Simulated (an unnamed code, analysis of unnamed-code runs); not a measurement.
**AlH3 (R-3c): V_H, q = +1**

How does the lattice of AlH3 (R-3c) respond to V_H at charge +1, and which states lie at the filling edge? The model is a cell of 64 host atoms with 1 H taken out.

Calculated with the unnamed code; plane-wave PAW DFT, r2SCAN; relaxation and single points of a defect supercell at fixed charge in a uniform background.

## 1. The structure

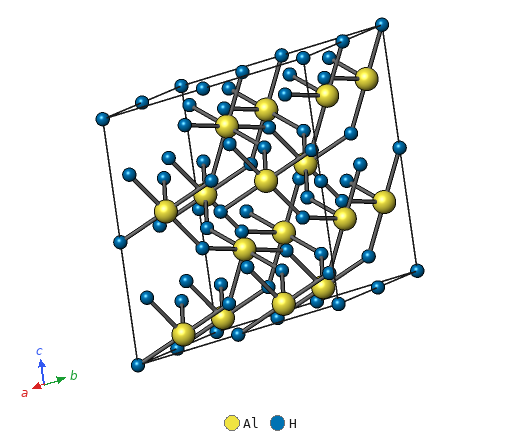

Start, viewed slightly off an axis; aluminium yellow, hydrogen blue. Bonds to atoms that aren't drawn are left out. Some periodic images of atoms are drawn too.

The cell holds 63 atoms: 16 Al and 47 H. Its edges and angles: a = 9.364 Å, b = 9.364 Å, c = 9.364 Å, α = 56.5°, β = 56.5°, γ = 56.5°. It derives from AlH3 (space group R-3c). Nearest the centre at fractional (0.375, 0.561, 0.689): Al57 at 1.71 Å, Al25 at 1.71 Å, H13 at 2.41 Å, H30 at 2.41 Å, H23 at 2.41 Å, H28 at 2.41 Å, H42 at 2.42 Å, H31 at 2.42 Å. The cell carries charge +1.

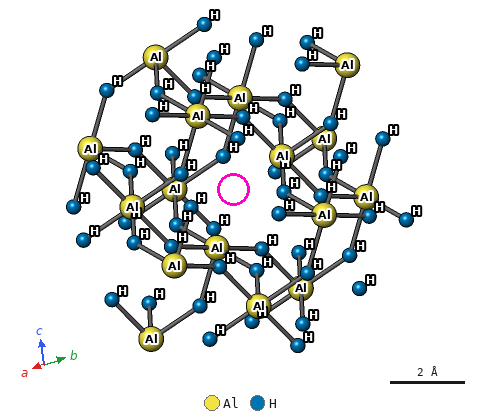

The atoms within 5 Å of the centre. A ring marks the centre wherever it is empty. Bonds to atoms that aren't drawn are left out.

Known beforehand: the electronic dielectric constant, (4.62, 4.62, 4.82), and the static one, (11.29, 11.29, 13.67), computed on the host (DFPT, PBEsol, on the r2SCAN cell), and a cell off the functional's own equilibrium shifts the ionic part.

The cell's shortest repeat is 8.9 Å.

## 2. Relaxation, r2SCAN

Random displacements of about 0.05 Å break the site symmetry at the start, so that the relaxation can reach a distorted minimum if there is one. Forces are taken at the zone centre alone. The cell holds 1 electron fewer than the neutral one, with a uniform background that keeps it neutral on the whole.

Input file qp1.relax_smeared/input.yaml:

```yaml
crystal:
  lattice:
    - [4.43282735, 2.5592941, 7.84086127]
    - [-4.43282735, 2.5592941, 7.84086127]
    - [0.0, -5.11858809, 7.8408613]
  atoms:
    - { symbol: Al, position: [0.25, 0.25, 0.25] }
    - { symbol: Al, position: [0.0, 0.0, 0.0] }
    - { symbol: H, position: [0.18866411, 0.375, 0.06133589] }
    - { symbol: H, position: [0.375, 0.06133589, 0.18866411] }
    - { symbol: H, position: [0.43866411, 0.31133589, 0.125] }
    - { symbol: H, position: [0.125, 0.43866411, 0.31133589] }
    - { symbol: H, position: [0.31133589, 0.125, 0.43866411] }
    - { symbol: H, position: [0.06133589, 0.18866411, 0.375] }
    - { symbol: Al, position: [0.25, 0.25, 0.75] }
    - { symbol: Al, position: [0.0, 0.0, 0.5] }
    - { symbol: H, position: [0.18866411, 0.375, 0.56133589] }
    - { symbol: H, position: [0.375, 0.06133589, 0.68866411] }
    - { symbol: H, position: [0.43866411, 0.31133589, 0.625] }
    - { symbol: H, position: [0.125, 0.43866411, 0.81133589] }
    - { symbol: H, position: [0.31133589, 0.125, 0.93866411] }
    - { symbol: H, position: [0.06133589, 0.18866411, 0.875] }
    - { symbol: Al, position: [0.25, 0.75, 0.25] }
    - { symbol: Al, position: [0.0, 0.5, 0.0] }
    - { symbol: H, position: [0.18866411, 0.875, 0.06133589] }
    - { symbol: H, position: [0.375, 0.56133589, 0.18866411] }
    - { symbol: H, position: [0.43866411, 0.81133589, 0.125] }
    - { symbol: H, position: [0.125, 0.93866411, 0.31133589] }
    - { symbol: H, position: [0.31133589, 0.625, 0.43866411] }
    - { symbol: H, position: [0.06133589, 0.68866411, 0.375] }
    - { symbol: Al, position: [0.25, 0.75, 0.75] }
    - { symbol: Al, position: [0.0, 0.5, 0.5] }
    - { symbol: H, position: [0.18866411, 0.875, 0.56133589] }
    - { symbol: H, position: [0.43866411, 0.81133589, 0.625] }
    - { symbol: H, position: [0.125, 0.93866411, 0.81133589] }
    - { symbol: H, position: [0.31133589, 0.625, 0.93866411] }
    - { symbol: H, position: [0.06133589, 0.68866411, 0.875] }
    - { symbol: Al, position: [0.75, 0.25, 0.25] }
    - { symbol: Al, position: [0.5, 0.0, 0.0] }
    - { symbol: H, position: [0.68866411, 0.375, 0.06133589] }
    - { symbol: H, position: [0.875, 0.06133589, 0.18866411] }
    - { symbol: H, position: [0.93866411, 0.31133589, 0.125] }
    - { symbol: H, position: [0.625, 0.43866411, 0.31133589] }
    - { symbol: H, position: [0.81133589, 0.125, 0.43866411] }
    - { symbol: H, position: [0.56133589, 0.18866411, 0.375] }
    - { symbol: Al, position: [0.75, 0.25, 0.75] }
    - { symbol: Al, position: [0.5, 0.0, 0.5] }
    - { symbol: H, position: [0.68866411, 0.375, 0.56133589] }
    - { symbol: H, position: [0.875, 0.06133589, 0.68866411] }
    - { symbol: H, position: [0.93866411, 0.31133589, 0.625] }
    - { symbol: H, position: [0.625, 0.43866411, 0.81133589] }
    - { symbol: H, position: [0.81133589, 0.125, 0.93866411] }
    - { symbol: H, position: [0.56133589, 0.18866411, 0.875] }
    - { symbol: Al, position: [0.75, 0.75, 0.25] }
    - { symbol: Al, position: [0.5, 0.5, 0.0] }
    - { symbol: H, position: [0.68866411, 0.875, 0.06133589] }
    - { symbol: H, position: [0.875, 0.56133589, 0.18866411] }
    - { symbol: H, position: [0.93866411, 0.81133589, 0.125] }
    - { symbol: H, position: [0.625, 0.93866411, 0.31133589] }
    - { symbol: H, position: [0.81133589, 0.625, 0.43866411] }
    - { symbol: H, position: [0.56133589, 0.68866411, 0.375] }
    - { symbol: Al, position: [0.75, 0.75, 0.75] }
    - { symbol: Al, position: [0.5, 0.5, 0.5] }
    - { symbol: H, position: [0.68866411, 0.875, 0.56133589] }
    - { symbol: H, position: [0.875, 0.56133589, 0.68866411] }
    - { symbol: H, position: [0.93866411, 0.81133589, 0.625] }
    - { symbol: H, position: [0.625, 0.93866411, 0.81133589] }
    - { symbol: H, position: [0.81133589, 0.625, 0.93866411] }
    - { symbol: H, position: [0.56133589, 0.68866411, 0.875] }
  host:
    repeats: [2, 2, 2]
    atoms:
      - { symbol: Al, position: [0.5, 0.5, 0.5] }
      - { symbol: Al, position: [0.0, 0.0, 0.0] }
      # ... 6 more atoms of the perfect host
total_charge: 1
basis:
  ecutwfc: 500
  xc_grid: 2
hamiltonian:
  xc: r2scan
kpoints:
  mp_grid: { grid: [1, 1, 1] }
scf:
  occupations: { method: fermi_dirac, width: 0.01 }
  max_iter: 60
output:
  forces: true
  charged_corrections:
    epsilon: [4.62, 4.62, 4.82]
    static_epsilon: [11.29, 11.29, 13.67]
    defect_position: [0.375, 0.561336, 0.688664]
relax:
  f_tol: 0.01
  max_steps: 80
  random_displacement: { amplitude: 0.05, seed: 8960 }
checkpoint:
  write: "../qp1.relax_smeared.run"
  compress: false
  write_wavefunctions: true
  write_every: 100000
```

Run with:

```sh
dft run input.yaml --threads 4 --pin off --max-ram 7536MiB --backend cpu --events-out ev --progress --plain --runs-dir out
```

Numbers of over 12 decimals in the logs are rounded to 6 here.

The log of the run:

```text
[... repeated set-up lines and file paths are left out, and long positions are rounded to six places ...]
Engine: dft, aarch64-unknown-linux-gnu
Pseudopotentials: kind: paw
Pseudopotential: Al, paw, valence charge 3, recommended cutoff 500 eV (meta_gga), Al.paw
Pseudopotential: H, paw, valence charge 1, recommended cutoff 500 eV (meta_gga), H.paw
Functional definition: r2SCAN
  parameter k0 = 0.174
  parameter k1 = 0.065
  parameter a1 = 4.9479
  exchange = r2scan_x(k0 = k0, k1 = k1, a1 = a1)
  correlation = r2scan_c
Crystal: 63 atoms, lattice volume = 533.723 Å³
Basis set: ecut = 500 eV, 13541 PW (Γ), exchange–correlation on 144×144×144 points (8 copies of the dense FFT grid, shifted against one another)
Bands: 110, of which v1, the nominal top of the filled ones, is band 47 counted from 1 (46 counted from 0)
Symmetry: 1 space group operations
k-points: 1
Non-local potential: Al, projectors of the file, l = 0: 2, l = 1: 2, l = 2: 1
Non-local potential: H, projectors of the file, l = 0: 2, l = 1: 1
PAW form: soft (Blöchl's): semilocal exchange-correlation on the pseudo side does not see the compensation charge
PAW frozen core: Al, regenerated for the run's functional (the file was generated under x = pbe(κ = 0.804, μ = 0.219515), c = pbe(β = 0.066725))
PAW one-centre angular grid: Al, 302 points (default); XC on 160 Gauss nodes
PAW one-centre angular grid: H, 302 points (default); XC on 160 Gauss nodes
Initial density: superposition of atomic densities (neutral atoms scaled as one to the charged cell's electrons: chi_scale 0, normalization atom), corrected by the library's trained network
Initial wavefunctions: pseudopotential atomic-orbital guess
Functional: x = r2scan, c = r2scan; τ floored in thin density (d = 2e-4 eV/Å³)
SCF iter   1: F=—  HF=-9399.684010 eV  |F-HF|=—  |Δ(HF+E_count)|=         —  Δρ=9.36e-3  dr2=1.12e0  dr2_τ=2.59e-1  ethr=1.77e-3  ⟨swp⟩=6.0  Hψ=550  notcnv=0  defer=38
preconditioner: auto → Resta (q_TF=auto, 2.043 Å⁻¹)  ε∞=2.7  [insulator: Δε(μ)=2.855 eV  Ē_g=12.023 eV  σ=0.010 eV  W_gap=1.00  n_scr=70 (ndim 8)  ℏωp=15.6 eV  f_vac=0.000  D(μ)=0.00/eV (n_scr^D=0)  ε∞_Penn≈2.7]
SCF iter   2: F=—  HF=-9399.759622 eV  |F-HF|=—  |Δ(HF+E_count)|=   7.56e-2  Δρ=5.95e-3  dr2=3.04e-1  dr2_τ=1.42e-3  ethr=1.19e-3  ⟨swp⟩=3.0  Hψ=182  notcnv=0  defer=55
SCF iter   3: F=—  HF=-9399.720811 eV  |F-HF|=—  |Δ(HF+E_count)|=   3.88e-2  Δρ=1.14e-3  dr2=5.83e-3  dr2_τ=2.04e-4  ethr=3.24e-4  ⟨swp⟩=2.0  Hψ=91  notcnv=0  defer=55
SCF iter   4: F=—  HF=-9399.723746 eV  |F-HF|=—  |Δ(HF+E_count)|=   2.94e-3  Δρ=4.25e-4  dr2=1.04e-3  dr2_τ=1.78e-5  ethr=6.20e-6  ⟨swp⟩=2.0  Hψ=109  notcnv=0  defer=55
SCF iter   5: F=—  HF=-9399.724556 eV  |F-HF|=—  |Δ(HF+E_count)|=   8.10e-4  Δρ=5.89e-5  dr2=3.04e-5  dr2_τ=5.71e-7  ethr=1.11e-6  ⟨swp⟩=2.0  Hψ=164  notcnv=0  defer=55
SCF iter   6: F=-9399.724566 eV  HF=-9399.724565 eV  |F-HF|=5.62e-7  |Δ(HF+E_count)|=   9.33e-6  Δρ=1.75e-5  dr2=1.68e-6  dr2_τ=2.18e-8  ethr=2.66e-9  ⟨swp⟩=5.0  Hψ=256  notcnv=0
SCF 1 converged in 6 iterations: F = -9399.724566 eV  dr2 = 1.68e-6
  greatest PAW one-centre occupation: 0.387 electrons in one spin orbital (limit 2), on the H atom at site 50 (counted from 0), in its partial waves of l = 0
relax step   1: F+E_penalty+E_count = -9399.72456601 eV  Δ(F+E_penalty+E_count) = +0.000e0 eV  max|allowed force component| = 1.599e0 eV/Å  Δτ_max = 0.0000 Å  (6 SCF iters, dr2 threshold 2.50e-6 eV, accepted)
[... the SCF cycles and remarks between the steps are left out from here to the last step ...]
relax step   2: F+E_penalty+E_count = -9401.09457762 eV  Δ(F+E_penalty+E_count) = -1.370e0 eV  max|allowed force component| = 5.192e-1 eV/Å  Δτ_max = 0.1947 Å  (5 SCF iters, dr2 threshold 1.00e-4 eV, accepted)
relax step   3: F+E_penalty+E_count = -9401.34459799 eV  Δ(F+E_penalty+E_count) = -2.500e-1 eV  max|allowed force component| = 1.850e-1 eV/Å  Δτ_max = 0.1480 Å  (5 SCF iters, dr2 threshold 1.68e-5 eV, accepted)
relax step   4: F+E_penalty+E_count = -9401.37445708 eV  Δ(F+E_penalty+E_count) = -2.986e-2 eV  max|allowed force component| = 5.923e-2 eV/Å  Δτ_max = 0.0360 Å  (5 SCF iters, dr2 threshold 3.61e-6 eV, accepted)
relax step   5: F+E_penalty+E_count = -9401.37611765 eV  Δ(F+E_penalty+E_count) = -1.661e-3 eV  max|allowed force component| = 4.505e-3 eV/Å  Δτ_max = 0.0148 Å  (5 SCF iters, dr2 threshold 3.60e-7 eV, accepted)
iter 1 solved again at ethr=9.13e-12 eV; its pass at ethr=3.10e-3 eV (dr2=8.58e-9 eV) is discarded
SCF iter   1: F=—  HF=-9401.376118 eV  |F-HF|=—  |Δ(HF+E_count)|=         —  Δρ=1.23e-6  dr2=8.59e-9  dr2_τ=2.18e-10  ethr=9.13e-12  ⟨swp⟩=1.0  Hψ=308  notcnv=0  defer=55
SCF iter   2: F=-9401.376118 eV  HF=-9401.376118 eV  |F-HF|=2.77e-9  |Δ(HF+E_count)|=   4.05e-9  Δρ=7.22e-7  dr2=3.10e-9  dr2_τ=5.12e-11  ethr=9.13e-12  ⟨swp⟩=2.0  Hψ=161  notcnv=0
SCF 6 converged in 2 iterations: F = -9401.376118 eV  dr2 = 3.10e-9
relax step   6: F+E_penalty+E_count = -9401.37611765 eV  Δ(F+E_penalty+E_count) = -9.622e-10 eV  max|allowed force component| = 4.506e-3 eV/Å  Δτ_max = 0.0000 Å  (2 SCF iters, accepted)
NSCF: frozen V_eff on 1 k-points
the band table was solved once a step of the walk had ended and its energy, with any forces and stress, was formed, with the checks that follow a solve (664 applications of the Hamiltonian). They found nothing against the state; [...]
iter 1 solved again at ethr=3.28e-12 eV; its pass at ethr=3.10e-3 eV (dr2=3.09e-9 eV) is discarded
SCF iter   1: F=—  HF=-9401.376118 eV  |F-HF|=—  |Δ(HF+E_count)|=         —  Δρ=7.21e-7  dr2=3.08e-9  dr2_τ=5.12e-11  ethr=3.28e-12  ⟨swp⟩=1.0  Hψ=308  notcnv=0
SCF iter   2: F=-9401.376118 eV  HF=-9401.376118 eV  |F-HF|=1.19e-9  |Δ(HF+E_count)|=   1.87e-9  Δρ=4.38e-7  dr2=1.23e-9  dr2_τ=1.84e-11  ethr=3.28e-12  ⟨swp⟩=2.0  Hψ=161  notcnv=0
SCF 7 converged in 2 iterations: F = -9401.376118 eV  dr2 = 1.23e-9
NSCF: frozen V_eff on 1 k-points
the band table was solved once a step of the walk had ended and its energy, with any forces and stress, was formed, with the checks that follow a solve (433 applications of the Hamiltonian). They found nothing against the state; [...]
SCF converged after 2 iterations
Free energy (F): -9401.376118 eV
Harris-Foulkes:  -9401.376118 eV  (|F-HF|=1.19e-9)
Internal energy: -9401.376118 eV  (E = F + TS)
E sigma→0 (E₀):  -9401.376118 eV
Fermi energy:    2.389891 eV
--- Per-component energies (eV) ---
  E_band       = -220.882021
  E_kinetic    = 1055.239292
  E_local      = -750.588212  (includes V_loc(G=0)·N_el)
  E_nonlocal   = 211.569432
  E_hartree    = 202.083742
  E_xc         = -1022.632051
  E_vxc        = -1099.531515  (∫ρ·V_xc dr)
  E_paw        = -7593.811172  (= ΣΔE_a)
  E_vpaw       = -86.659457  (= ΣTr[D̂ρ^β])
  E_aug_tail   = -0.022465  (compensation charges beyond the density's cutoff)
  E_vtau       = 44.943311  (kinetic-family band-sum trace: ∫τ·v_τ [+ j·A + Jᵃ·Aᵃ] dr)
  E_ewald      = -1502.252954
  E_core_change = -0.961729  (= ΣΔE_core)
  E_smearing   = -0.000000  (= −TS)
  E_closure    = -0.000000  (closes the sum)
  E_deformation_potential = 10.194546  (in the stress; not in F)
  Σ components = -9401.376118   (vs F -9401.376118, Δ=0.00e0)
--- Forces (eV/Å), atoms counted from 1 ---
  atom   1  Al    -0.00215796    -0.00098470    -0.00138216
  atom   2  Al     0.00068974     0.00053904     0.00101794
  [... 10 atoms left out ...]
  atom  13  H     -0.00052733    -0.00158986     0.00321257
  [... 9 atoms left out ...]
  atom  23  H      0.00096854     0.00202560    -0.00106608
  [... 1 atom left out ...]
  atom  25  Al    -0.00057027     0.00422327    -0.00254565
  [... 1 atom left out ...]
  atom  27  H      0.00136809     0.00033192    -0.00240558
  atom  28  H     -0.00137237     0.00011638     0.00079322
  [... 1 atom left out ...]
  atom  30  H      0.00191600    -0.00060282    -0.00228933
  atom  31  H     -0.00133487    -0.00082206    -0.00199800
  [... 10 atoms left out ...]
  atom  42  H      0.00214460     0.00160621     0.00139972
  [... 12 atoms left out ...]
  atom  55  H     -0.00118972    -0.00126539     0.00171711
  [... 1 atom left out ...]
  atom  57  Al    -0.00241366     0.00268901     0.00265850
  [... 6 atoms left out ...]
  max |Σ_I F_I| component: 1.90e-4 eV/Å
--- Charged-cell corrections in eV (Makov–Payne, q = +1.000 e, ε = [11.290, 11.290, 13.670]) ---
  F (periodic)     = -9401.376118  (uncorrected; the corrections below are reported, never added to it)
  E_corr1          = +0.213037  (monopole, q²α_M/2ε̄L, of the cell on which ε is isotropic)
  F Makov-Payne    = -9401.163080  (F + E_corr1; no measured alignment; for a localised charge, not one spread in a band: unchecked)
  no potential alignment in this run, which stands beside a crystal: run the host's input off dft write-host-input, and read the two finished runs by dft place-levels (neither reads a slab, a wire or a sheet, whose cell leaves a vacuum)
--- Band table (eV) ---
  k-point 0: bands = ["-7.9956", "-6.0175", "-5.7898", "-5.6509", [... 102 left out ...] "12.6724", "12.7610", "13.1374", "13.3170"]
--- Relaxed structure (6 steps of the walk, 6 accepted, 0 SCFs on fresh bases) ---
  F+E_penalty+E_count = -9401.37611765 eV   max|allowed force component| = 4.506e-3 eV/Å
  atoms:
    - { symbol: Al, position: [0.250408, 0.248417, 0.250531] }
    - { symbol: Al, position: [-0.007270, 0.005476, 0.007975] }
    [... 10 atoms left out ...]
    - { symbol: H, position: [0.437369, 0.320296, 0.628452] }
    [... 9 atoms left out ...]
    - { symbol: H, position: [0.315138, 0.620336, 0.440786] }
    [... 1 atom left out ...]
    - { symbol: Al, position: [0.225990, 0.785560, 0.761005] }
    [... 1 atom left out ...]
    - { symbol: H, position: [0.193078, 0.863320, 0.565876] }
    - { symbol: H, position: [0.434685, 0.808659, 0.629045] }
    [... 1 atom left out ...]
    - { symbol: H, position: [0.312598, 0.620808, 0.928949] }
    - { symbol: H, position: [0.064668, 0.690138, 0.870591] }
    [... 10 atoms left out ...]
    - { symbol: H, position: [0.685001, 0.378904, 0.559412] }
    [... 12 atoms left out ...]
    - { symbol: H, position: [0.556808, 0.683506, 0.386045] }
    [... 1 atom left out ...]
    - { symbol: Al, position: [0.523834, 0.488387, 0.463833] }
    [... 6 atoms left out ...]
```

Run time: 20 s. Hardware: 4 threads of Arm Neoverse V2, shared host; peak memory 0.78 GiB; 76 s of CPU time.

Relaxation path:

| step | energy less that of the first step (eV) | largest force component (eV/Å) |
| --- | --- | --- |
| 1 | 0.0000 | 1.5992 |
| 2 | -1.3700 | 0.5192 |
| 3 | -1.6200 | 0.1850 |
| 4 | -1.6499 | 0.0592 |
| 5 | -1.6516 | 0.0045 |
| 6 | -1.6516 | 0.0045 |

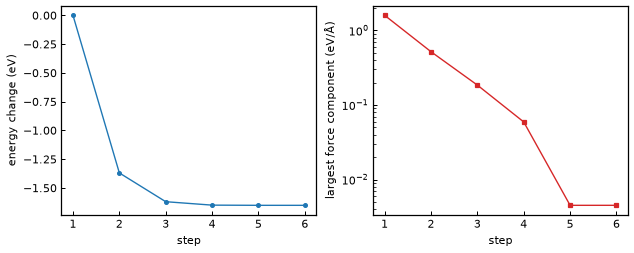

Energy and largest force along the relaxation.

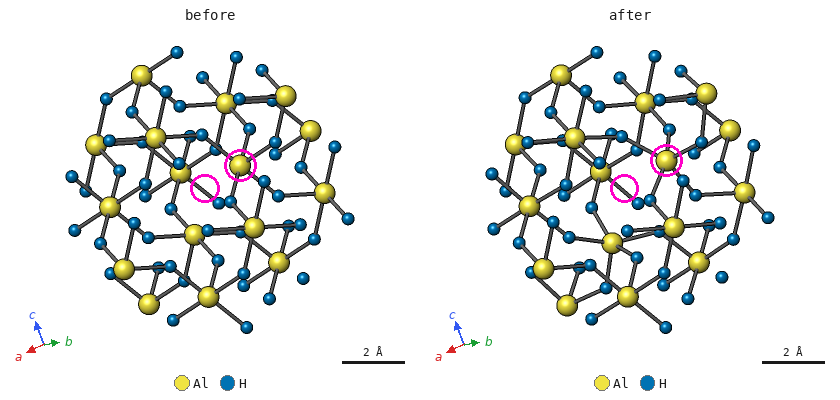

Before and after: the atoms that start within 5 Å of the centre. Al25, which moves most, is ringed if it is among them. A ring with no atom in it marks the empty centre. Bonds to atoms that aren't drawn are left out.

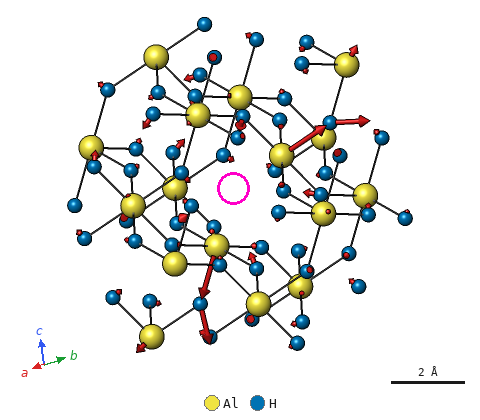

Displacements in the relaxation from the typed sites near the centre, exaggerated, the mean shift taken out; the longest in the cell stands for 0.32 Å. A ring marks the centre wherever it is empty. Bonds to atoms that aren't drawn are left out.

The atoms that moved most (Å, from the sites as typed, ahead of the random displacement, the mean shift of all atoms taken out):

| atom | dx | dy | dz | length |
| --- | --- | --- | --- | --- |
| Al25 | -0.264 | -0.029 | 0.182 | 0.322 |
| Al57 | 0.157 | 0.214 | -0.182 | 0.322 |
| H29 | -0.205 | 0.101 | 0.110 | 0.254 |
| H37 | 0.015 | 0.228 | -0.110 | 0.253 |
| H35 | 0.077 | -0.133 | 0.000 | 0.154 |
| H30 | 0.024 | 0.040 | -0.094 | 0.105 |
| H13 | -0.046 | 0.000 | 0.092 | 0.103 |
| Al32 | 0.070 | 0.026 | -0.054 | 0.092 |

The largest force component ends at 0.0045 eV/Å, within the tolerance of 0.01 eV/Å. The energy fell by 1.65 eV, counted from the randomly displaced start.

The atoms nearest to the centre after the run:

| atom | distance (Å) |
| --- | --- |
| Al25 | 2.027 |
| Al57 | 2.035 |
| H30 | 2.299 |
| H13 | 2.311 |
| H27 | 2.340 |
| H55 | 2.342 |
| H28 | 2.376 |
| H23 | 2.384 |
| H31 | 2.395 |
| H42 | 2.396 |

(Continued in part 2 of 2.)

[Logs are printed without paths, hosts, clocks, repeated set-up lines and the standing remarks that a program may print on its own settings, such as how far it seeks lower states.]

[Hosts, paths, dates, database ids (printed as entryN), source tags and the programs' standing remarks are cut or masked in the printed files.]

[A defect's name tells the site on which it was built; relaxed atoms can leave that site.]

[For some hosts the program warned that the k-mesh of the response run may be too coarse for force constants and the static dielectric constant; such warnings are not shown here.]
